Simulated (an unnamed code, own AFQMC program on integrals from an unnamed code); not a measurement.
# BSiH3 (singlet): AFQMC on the coupled-cluster ladder at scale of all distances = 1.116, cc-pVDZ

Aim: compute BSiH3 (singlet) with auxiliary-field quantum Monte Carlo on the same integrals as coupled cluster, and set the energies side by side.

Method: cc-pVDZ, frozen cores; program: unnamed code, Gaussian basis, and an in-house AFQMC program on its integrals; all values are calculated.

The runs, in order: PBE (unrestricted); r2SCAN (unrestricted); PBE0 (unrestricted); B3LYP (unrestricted); wB97M-V (unrestricted); B2PLYP (unrestricted); CCSD(T) on RHF; CCSDT(Q) on RHF; Phaseless AFQMC, CISD trial on RHF; Phaseless AFQMC, single-determinant trial on RHF; Free-projection AFQMC, CISD trial on RHF; UHF; CCSD(T) on UHF; CCSDT(Q) on UHF; Phaseless AFQMC, CISD trial on UHF; Phaseless AFQMC, single-determinant trial on UHF; Free-projection AFQMC, CISD trial on UHF.

2 further runs of the same task are left out: 2 that didn't finish.

### 1 The system

The geometry derives from a PBE0/def2-TZVP stationary point (not a proven minimum). All distances are scaled together.

5 atoms, charge 0, spin multiplicity 1.

Atoms are counted from 1 here; the program's logs count them from 0.

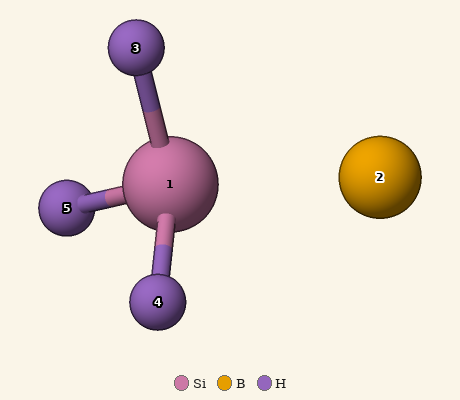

The geometry (silicon pink, boron amber, hydrogen purple); atoms are numbered from 1 in the order of the file.

### 2 PBE (unrestricted)

File in.yaml:

```yaml
crystal:
  periodic: [false, false, false]
  atoms:
    - {symbol: Si, position_ang: [-0.571599, -0.004941, 0.000482]}
    - {symbol: B, position_ang: [1.803796, 0.015593, -0.001522]}
    - {symbol: H, position_ang: [-1.153537, 1.554493, 0.003265]}
    - {symbol: H, position_ang: [-1.132095, -0.794014, 1.354625]}
    - {symbol: H, position_ang: [-1.134416, -0.790044, -1.355005]}
basis:
  gaussian: {orbitals: cc-pVDZ}
magnetization: {spin_polarized: true, initial_magnetization: 0}
hamiltonian: {xc: {name: PBE}}
output: {orbitals: {seedname: orbitals}}
```

Started as:

```console
$ dft run in.yaml --threads 1 --pin off --events-out ev --progress --plain --max-ram 1382MiB
```

Log:

```text
Functional definition: PBE
  name "PBE"
  cite "Perdew, Burke & Ernzerhof, Phys. Rev. Lett. 77, 3865 (1996) doi:10.1103/PhysRevLett.77.3865"
  parent pbe
  parameter kappa = 0.804
  parameter beta = 0.06672455060314922
  exchange = pbe_x(kappa = kappa, mu = beta*pi^2/3)
  correlation = pbe_c(beta = beta)
566 factors; their error is unknown
mean field evaluation 1: about -8591.2864 eV, gradient 7.1e0 eV
mean field evaluation 2: about -8591.1238 eV, gradient 7.9e0 eV
mean field evaluation 4: about -8591.8284 eV, gradient 3.3e-1 eV
mean field evaluation 8: about -8591.8084 eV, gradient 5.8e-2 eV
mean field evaluation 16: about -8591.8146 eV, gradient 3.3e-1 eV
mean field evaluation 32: about -8591.8160 eV, gradient 6.9e-6 eV
mean field evaluation 64: about -8590.4004 eV, gradient 5.0e0 eV
mean field evaluation 96: about -8591.0463 eV, gradient 2.2e0 eV
mean field evaluation 128: about -8591.8160 eV, gradient 2.2e-4 eV
mean field -8591.81603145 eV, -315.7434154138 hartree, gradient 6.9e-6 eV, S^2 0.143208; 14 other end points of the search recorded, 0 dependent functions left out
reference -8591.81606512 eV, -315.7434166510 hartree; 11, 11 occupied and 36, 36 virtual orbitals, 566 factors
Total energy: -8591.81606512 eV, -315.7434166510 hartree
```

Wall time 9.5 s (1 thread of Intel Xeon 6975P-C (Granite Rapids), shared host).

From the report: ⟨S²⟩ of the determinant 0.143 (pure singlet: 0.00).

### 3 r2SCAN (unrestricted)

in.yaml, as its differences from that of step 2:

```diff
@@ -11,3 +11,2 @@
 magnetization: {spin_polarized: true, initial_magnetization: 0}
-hamiltonian: {xc: {name: PBE}}
-output: {orbitals: {seedname: orbitals}}
+hamiltonian: {xc: {name: r2SCAN}}
```

Launched as before.

Log, cut to the lines that bear on the results:

```text
Functional definition: r2SCAN
  name "r2SCAN"
  cite "Furness, Kaplan, Ning, Perdew & Sun, J. Phys. Chem. Lett. 11, 8208 (2020) doi:10.1021/acs.jpclett.0c02405"
  cite "Furness, Kaplan, Ning, Perdew & Sun, J. Phys. Chem. Lett. 11, 9248 (2020) doi:10.1021/acs.jpclett.0c03077"
  parent r2scan
[...]
566 factors; their error is unknown
[...]
mean field -8595.83451866 eV, -315.8910920950 hartree, gradient 5.8e-6 eV, S^2 0.393354; 11 other end points of the search recorded, 0 dependent functions left out
reference -8595.83452974 eV, -315.8910925019 hartree; 11, 11 occupied and 36, 36 virtual orbitals, 566 factors
Total energy: -8595.83452974 eV, -315.8910925019 hartree
```

Run time: 25 s. Hardware: 1 thread of Intel Xeon 6975P-C (Granite Rapids), shared host.

From the report: ⟨S²⟩ of the determinant 0.393 (pure singlet: 0.00).

### 4 PBE0 (unrestricted)

in.yaml, as its differences from that of step 3:

```diff
@@ -11,2 +11,3 @@
 magnetization: {spin_polarized: true, initial_magnetization: 0}
-hamiltonian: {xc: {name: r2SCAN}}
+hamiltonian: {xc: {name: PBE0}}
+output: {orbitals: {seedname: orbitals}}
```

Launched as before.

Log, cut to the lines that bear on the results:

```text
Functional definition: PBE0
  name "PBE0"
  cite "Adamo & Barone, J. Chem. Phys. 110, 6158 (1999) doi:10.1063/1.478522"
  cite "Perdew, Burke & Ernzerhof, Phys. Rev. Lett. 77, 3865 (1996) doi:10.1103/PhysRevLett.77.3865"
  parent pbe
[...]
450 factors; integrals over basis functions are off by at most 1.0e-3 eV
[...]
mean field -8592.75295077 eV, -315.7778465636 hartree, gradient 4.3e-6 eV, S^2 0.222414; 5 other end points of the search recorded, 0 dependent functions left out
reference -8592.75297625 eV, -315.7778474999 hartree; 11, 11 occupied and 36, 36 virtual orbitals, 450 factors
Total energy: -8592.75297625 eV, -315.7778474999 hartree
```

Run time: 6.5 s. Hardware: 1 thread of Intel Xeon 6975P-C (Granite Rapids), shared host.

From the report: ⟨S²⟩ of the determinant 0.222 (pure singlet: 0.00).

### 5 B3LYP (unrestricted)

in.yaml, as its differences from that of step 4:

```diff
@@ -11,3 +11,2 @@
 magnetization: {spin_polarized: true, initial_magnetization: 0}
-hamiltonian: {xc: {name: PBE0}}
-output: {orbitals: {seedname: orbitals}}
+hamiltonian: {xc: {name: B3LYP}}
```

Launched as before.

Log, cut to the lines that bear on the results:

```text
Functional definition: B3LYP
  name "B3LYP"
  cite "Stephens, Devlin, Chabalowski & Frisch, J. Phys. Chem. 98, 11623 (1994) doi:10.1021/j100096a001"
  cite "Becke, Phys. Rev. A 38, 3098 (1988) doi:10.1103/PhysRevA.38.3098"
  cite "Lee, Yang & Parr, Phys. Rev. B 37, 785 (1988) doi:10.1103/PhysRevB.37.785"
  cite "Vosko, Wilk & Nusair, Can. J. Phys. 58, 1200 (1980) doi:10.1139/p80-159"
[...]
450 factors; integrals over basis functions are off by at most 1.0e-3 eV
[...]
mean field -8597.99883931 eV, -315.9706294117 hartree, gradient 2.6e-6 eV, S^2 0.082083; 5 other end points of the search recorded, 0 dependent functions left out
reference -8597.99907301 eV, -315.9706380000 hartree; 11, 11 occupied and 36, 36 virtual orbitals, 450 factors
Total energy: -8597.99907301 eV, -315.9706380000 hartree
```

It took 5.5 s on 1 thread of Intel Xeon 6975P-C (Granite Rapids), shared host.

From the report: ⟨S²⟩ of the determinant 0.082 (pure singlet: 0.00).

### 6 wB97M-V (unrestricted)

in.yaml, as its differences from that of step 5:

```diff
@@ -11,2 +11,3 @@
 magnetization: {spin_polarized: true, initial_magnetization: 0}
-hamiltonian: {xc: {name: B3LYP}}
+hamiltonian: {xc: {name: wB97M-V}}
+output: {orbitals: {seedname: orbitals}}
```

The command is unchanged.

Log, cut to the lines that bear on the results:

```text
Functional definition: wB97M-V
  name "wB97M-V"
  cite "Mardirossian & Head-Gordon, J. Chem. Phys. 144, 214110 (2016) doi:10.1063/1.4952647"
  cite "Becke, J. Chem. Phys. 107, 8554 (1997) doi:10.1063/1.475007"
  cite "Vydrov & Van Voorhis, J. Chem. Phys. 133, 244103 (2010) doi:10.1063/1.3521275"
  # Of w^i u^j: cxij and so on, Table III.
[...]
  gx(w, u) = 1 - cx + cx01*u + cx10*w
  gss(w, u) = css00 + css04*u^4 + css10*w + css20*w^2 + css43*w^4*u^3
  gos(w, u) = cos00 + cos10*w + (cos20 + cos21*u)*w^2 + (cos60 + cos61*u)*w^6
[...]
      + integral(e_c_pw_mod_opposite_spin*gos(b97_w_opposite, b97_u_opposite)) + vv10(b, c)
450 factors; integrals over basis functions are off by at most 1.0e-3 eV
169 factors; integrals over basis functions are off by at most 1.0e-5 eV
[...]
mean field -8595.97378880 eV, -315.8962101780 hartree, gradient 4.0e-5 eV, S^2 0.000000; 1 other end points of the search recorded, 0 dependent functions left out
reference -8595.97382719 eV, -315.8962115890 hartree; 11, 11 occupied and 36, 36 virtual orbitals, 450 factors
Total energy: -8595.97382719 eV, -315.8962115890 hartree
```

Run time: 2.5 s. Hardware: 1 thread of Intel Xeon 6975P-C (Granite Rapids), shared host.

From the report: ⟨S²⟩ of the determinant 0.000 (pure singlet: 0.00).

### 7 B2PLYP (unrestricted)

in.yaml, as its differences from that of step 6:

```diff
@@ -11,3 +11,3 @@
 magnetization: {spin_polarized: true, initial_magnetization: 0}
-hamiltonian: {xc: {name: wB97M-V}}
-output: {orbitals: {seedname: orbitals}}
+hamiltonian: {xc: {name: B2PLYP}}
+correlation: {electrons: outside_noble_gas}
```

Launched as before.

Log, cut to the lines that bear on the results:

```text
Functional definition: B2PLYP
  name "B2PLYP"
  cite "Grimme, J. Chem. Phys. 124, 034108 (2006) doi:10.1063/1.2148954"
  cite "Becke, Phys. Rev. A 38, 3098 (1988) doi:10.1103/PhysRevA.38.3098"
  cite "Lee, Yang & Parr, Phys. Rev. B 37, 785 (1988) doi:10.1103/PhysRevB.37.785"
[...]
450 factors; integrals over basis functions are off by at most 1.0e-3 eV
[...]
mean field -8591.24391910 eV, -315.7223906726 hartree, gradient 1.6e-10 eV, S^2 0.283778; 6 other end points of the search recorded, 0 dependent functions left out
6 core orbitals not correlated: weight in the atoms' cores, before any rotation towards them, 1.000 or more for the frozen orbitals, at most 0.000 for the correlated occupied ones
reference -8591.24406948 eV, -315.7223961990 hartree; 5, 5 occupied and 36, 36 virtual orbitals, 450 factors
second order -5.40668839 eV of doubles, -0.00000000 eV of singles
Total energy: -8592.70387535 eV, -315.7760430751 hartree
```

Run time: 21 s. Hardware: 1 thread of Intel Xeon 6975P-C (Granite Rapids), shared host.

From the report: ⟨S²⟩ of the determinant 0.284 (pure singlet: 0.00).

### 8 CCSD(T) on RHF

in.yaml, as its differences from that of step 7:

```diff
@@ -10,4 +10,3 @@
   gaussian: {orbitals: cc-pVDZ}
-magnetization: {spin_polarized: true, initial_magnetization: 0}
-hamiltonian: {xc: {name: B2PLYP}}
-correlation: {electrons: outside_noble_gas}
+magnetization: {spin_polarized: false}
+correlation: {method: ccsd_t, electrons: outside_noble_gas, hamiltonian_folder: ham}
```

Same command.

Log, cut to the lines that bear on the results:

```text
Functional definition: HF
  name "HF"
  cite "Fock, Z. Phys. 61, 126 (1930) doi:10.1007/BF01340294"
  parent pbe
[...]
450 factors; integrals over basis functions are off by at most 1.0e-3 eV
[...]
mean field -8576.37255894 eV, -315.1758782670 hartree, gradient 1.5e-6 eV, S^2 0.000000; 0 other end points of the search recorded, 0 dependent functions left out; unrestricted orbitals would lower it
6 core orbitals not correlated: weight in the atoms' cores, before any rotation towards them, 1.000 or more for the frozen orbitals, at most 0.000 for the correlated occupied ones
reference -8576.37255894 eV, -315.1758782670 hartree; 5, 5 occupied and 36, 36 virtual orbitals, 450 factors
second order -4.35939982 eV of doubles, -0.00000000 eV of singles
cycle   1  -5.27471328 eV  change   -9.2e-1 eV  update   9.2e-2
[...]
cycle  11  -5.77737593 eV  change   -9.8e-7 eV  update   5.9e-6
perturbative correction -0.16551981 eV, -0.0060827408 hartree
Total energy: -8582.31545468 eV, -315.3942756572 hartree
```

Run time: 0.36 s. Hardware: 1 thread of Intel Xeon 6975P-C (Granite Rapids), shared host.

From the report: correlation -5.9429 eV; T1 0.017; largest double amplitude 0.08.

This run also writes the integrals to the folder ham.

### 9 CCSDT(Q) on RHF

in.yaml, as its differences from that of step 8:

```diff
@@ -11,2 +11,2 @@
 magnetization: {spin_polarized: false}
-correlation: {method: ccsd_t, electrons: outside_noble_gas, hamiltonian_folder: ham}
+correlation: {method: ccsdt_q, electrons: outside_noble_gas}
```

The command is unchanged.

Log, cut to the lines that bear on the results:

```text
Functional definition: HF
  name "HF"
  cite "Fock, Z. Phys. 61, 126 (1930) doi:10.1007/BF01340294"
  parent pbe
[...]
901 factors; integrals over basis functions are off by at most 1.2e-7 eV
[...]
mean field -8576.37256789 eV, -315.1758785957 hartree, gradient 1.5e-6 eV, S^2 0.000000; 0 other end points of the search recorded, 0 dependent functions left out; unrestricted orbitals would lower it
6 core orbitals not correlated: weight in the atoms' cores, before any rotation towards them, 1.000 or more for the frozen orbitals, at most 0.000 for the correlated occupied ones
reference -8576.37256789 eV, -315.1758785957 hartree; 5, 5 occupied and 36, 36 virtual orbitals, 901 factors
second order -4.35945605 eV of doubles, -0.00000000 eV of singles
cycle   1  -5.27472349 eV  change   -9.2e-1 eV  update   9.8e-2
[...]
cycle  18  -5.98261340 eV  change    8.4e-7 eV  update   3.0e-7
perturbative correction -0.00876941 eV, -0.0003222699 hartree
Total energy: -8582.36395069 eV, -315.3960578528 hartree
```

Wall time 3.9 s (1 thread of Intel Xeon 6975P-C (Granite Rapids), shared host).

From the report: correlation -5.9914 eV; T1 0.018; largest double amplitude 0.09.

### 10 Phaseless AFQMC, CISD trial on RHF

It reads the integrals that the CCSD(T) run on this determinant wrote.

Started as:

```console
$ afqmc ham --method phaseless --trial cisd --walkers 60 --populations 1 --least-time 40 --time-step 0.005 --steps-per-block 50 --equilibration-blocks 28 --max-blocks 300 --target-error 0.00038 --factor-cut 1e-05 --seed 5443 --release-times 0.24,0.51,0.99,1.62,2.4 --release-step 0.03 --release-every 4 --taylor-order 6
```

Log:

```text
orbitals 41  electrons 5 5  factors 302 of 450
reference energy -315.17587827 Eh
CCSD correlation -0.21231401 Eh in 12 cycles, weight of the determinant in the CISD state 0.8383
energy of the start -315.388192 Eh
 block  time / (1/Eh)  mean weight  energy / Eh
     1     0.250  1.0010  -315.384200
     2     0.500  0.9991  -315.384750
     3     0.750  1.0004  -315.385780
     4     1.000  1.0006  -315.386572
     5     1.250  0.9987  -315.388510
     6     1.500  0.9996  -315.388516
     7     1.750  1.0013  -315.391066
     8     2.000  0.9994  -315.388888
     9     2.250  0.9997  -315.389068
    10     2.500  1.0005  -315.391695
    17     4.250  0.9995  -315.391575
    25     6.250  1.0021  -315.394741
    33     8.250  1.0000  -315.393891
    41    10.250  0.9995  -315.403808
    49    12.250  0.9995  -315.395792
    57    14.250  0.9988  -315.392395
    65    16.250  1.0000  -315.396009
    73    18.250  0.9991  -315.390216
    81    20.250  0.9998  -315.396423
    89    22.250  0.9997  -315.418053
    97    24.250  0.9986  -315.403842
   105    26.250  1.0005  -315.392161
   113    28.250  0.9996  -315.394457
   121    30.250  1.0002  -315.386943
   129    32.250  1.0001  -315.394244
   137    34.250  0.9977  -315.392338
   145    36.250  1.0006  -315.392643
   153    38.250  0.9976  -315.393048
   161    40.250  1.0025  -315.395986
   169    42.250  0.9988  -315.398581
   177    44.250  1.0006  -315.394209
   185    46.250  1.0011  -315.403362
   193    48.250  0.9999  -315.400367
   201    50.250  1.0008  -315.397673
   209    52.250  1.0019  -315.397094
   217    54.250  1.0018  -315.389289
   225    56.250  1.0011  -315.397179
   233    58.250  0.9996  -315.392979
   241    60.250  1.0012  -315.399400
   249    62.250  1.0007  -315.395101
   257    64.250  0.9992  -315.399764
   265    66.250  1.0014  -315.393331
   273    68.250  0.9976  -315.393860
   281    70.250  1.0006  -315.398457
   289    72.250  1.0007  -315.391033
   297    74.250  1.0015  -315.397727
   305    76.250  1.0017  -315.394661
   313    78.250  0.9987  -315.399804
   321    80.250  1.0002  -315.393226
blocks merged  error / Eh  count
     1  0.000236  300
     2  0.000303  150
     4  0.000372  75
     8  0.000447  37
    16  0.000548  18
    32  0.000598  9
released: time / (1/Eh)  energy / Eh  error  mean overlap
  0.24  -315.395492  0.000396  0.9928
  0.51  -315.395794  0.000365  0.9823
  0.99  -315.395993  0.000469  0.9758
  1.62  -315.395804  0.000588  0.9624
  2.40  -315.396679  0.000752  0.9534
energy -315.395512 +/- 0.000548 Eh
```

Energy -8582.3491 ± 0.0149 eV. Caveats: constraint bias not in the error.

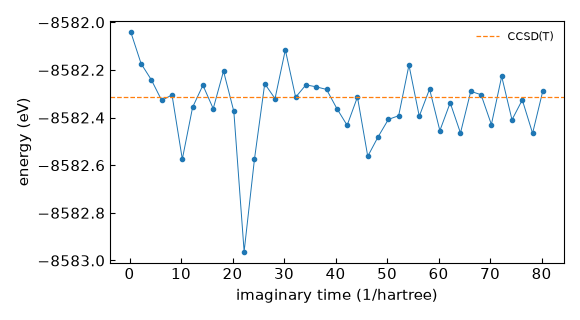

Block energies along the walk.

### 11 Phaseless AFQMC, single-determinant trial on RHF

It reads the integrals that the CCSD(T) run on this determinant wrote.

Started as:

```console
$ afqmc ham --method phaseless --trial hf --walkers 120 --populations 1 --least-time 40 --time-step 0.005 --steps-per-block 20 --equilibration-blocks 112 --max-blocks 600 --target-error 0.00114 --factor-cut 1e-05 --seed 5239 --taylor-order 6
```

Log:

```text
orbitals 41  electrons 5 5  factors 302 of 450
reference energy -315.17587827 Eh
CCSD correlation -0.21231401 Eh in 12 cycles, weight of the determinant in the CISD state 0.8383
energy of the start -315.175878 Eh
 block  time / (1/Eh)  mean weight  energy / Eh
     1     0.100  1.0004  -315.205427
     2     0.200  1.0015  -315.231435
     3     0.300  1.0012  -315.253887
     4     0.400  1.0014  -315.268156
     5     0.500  0.9999  -315.284974
     6     0.600  1.0003  -315.295930
     7     0.700  0.9996  -315.298974
     8     0.800  0.9989  -315.314910
     9     0.900  1.0007  -315.327195
    10     1.000  1.0008  -315.334129
    15     1.500  1.0007  -315.351486
    29     2.900  0.9994  -315.372172
    43     4.300  0.9995  -315.386809
    57     5.700  0.9993  -315.381694
    71     7.100  1.0008  -315.378445
    85     8.500  1.0008  -315.397896
    99     9.900  1.0009  -315.415931
   113    11.300  0.9997  -315.403433
   127    12.700  0.9984  -315.376504
   141    14.100  1.0022  -315.407040
   155    15.500  0.9991  -315.396720
   169    16.900  1.0001  -315.388410
   183    18.300  0.9988  -315.366065
   197    19.700  1.0006  -315.423119
   211    21.100  1.0008  -315.378054
   225    22.500  0.9990  -315.377974
   239    23.900  1.0000  -315.403340
   253    25.300  0.9994  -315.399881
   267    26.700  1.0000  -315.379950
   281    28.100  1.0010  -315.384418
   295    29.500  0.9992  -315.408945
   309    30.900  0.9996  -315.398173
   323    32.300  0.9997  -315.390181
   337    33.700  1.0006  -315.397571
   351    35.100  1.0007  -315.379527
   365    36.500  0.9996  -315.405187
   379    37.900  1.0002  -315.394286
   393    39.300  0.9998  -315.402845
   407    40.700  1.0006  -315.377918
   421    42.100  0.9989  -315.386228
   435    43.500  1.0010  -315.392644
   449    44.900  1.0009  -315.389025
   463    46.300  0.9985  -315.389252
   477    47.700  1.0007  -315.392889
   491    49.100  1.0009  -315.403312
   505    50.500  1.0017  -315.406679
   519    51.900  1.0011  -315.383433
   533    53.300  1.0004  -315.394933
   547    54.700  1.0002  -315.385705
   561    56.100  1.0004  -315.382346
blocks merged  error / Eh  count
     1  0.000587  460
     2  0.000761  230
     4  0.000975  115
     8  0.001108  57
    16  0.000917  28
    32  0.001009  14
energy -315.393705 +/- 0.001108 Eh
```

Hardware: 1 thread of Intel Xeon 6975P-C (Granite Rapids), shared host.

Energy -8582.2999 ± 0.0302 eV. Caveats: constraint bias not in the error.

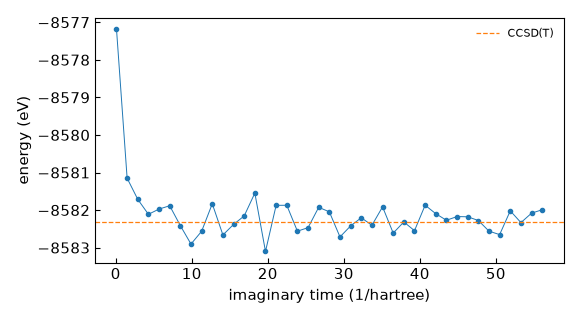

Block energies along the walk.

### 12 Free-projection AFQMC, CISD trial on RHF

It reads the integrals that the CCSD(T) run on this determinant wrote.

Started as:

```console
$ afqmc ham --method free --trial cisd --walkers 60 --time-step 0.03 --max-blocks 80 --target-error 0.00038 --factor-cut 1e-05 --seed 4530 --times 0,0.21,0.42,0.81,1.2,1.8,2.4,3 --taylor-order 8
```

Log:

```text
orbitals 41  electrons 5 5  factors 302 of 450
reference energy -315.17587827 Eh
CCSD correlation -0.21231401 Eh in 12 cycles, weight of the determinant in the CISD state 0.8383
repeat  energy at the last time / Eh  error
    10  -315.399090  0.001798
    20  -315.396881  0.001037
    30  -315.396584  0.000786
    40  -315.395728  0.000763
    50  -315.395848  0.000660
    60  -315.396025  0.000575
    70  -315.396260  0.000544
    80  -315.396222  0.000488
time / (1/Eh)  energy / Eh  error  mean overlap
  0.00  -315.388426  0.000238  1.1952
  0.21  -315.391002  0.000229  1.1916
  0.42  -315.392739  0.000249  1.1848
  0.81  -315.394035  0.000285  1.1926
  1.20  -315.395077  0.000286  1.1850
  1.80  -315.395245  0.000295  1.2111
  2.40  -315.395604  0.000426  1.2199
  3.00  -315.396222  0.000488  1.1988
energy -315.396222 +/- 0.000488 Eh
```

Energy -8582.3684 ± 0.0133 eV. Caveats: remainder of the start not in the error.

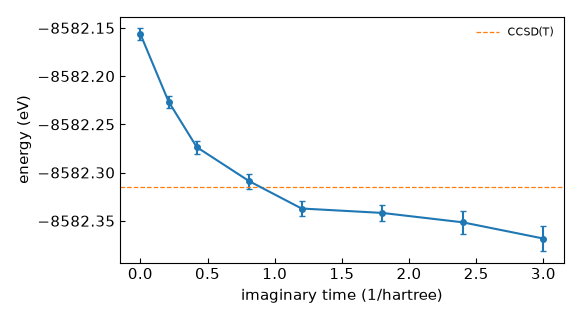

Energy against projection time, with error bars.

(Part 1 of 2 ends here.)
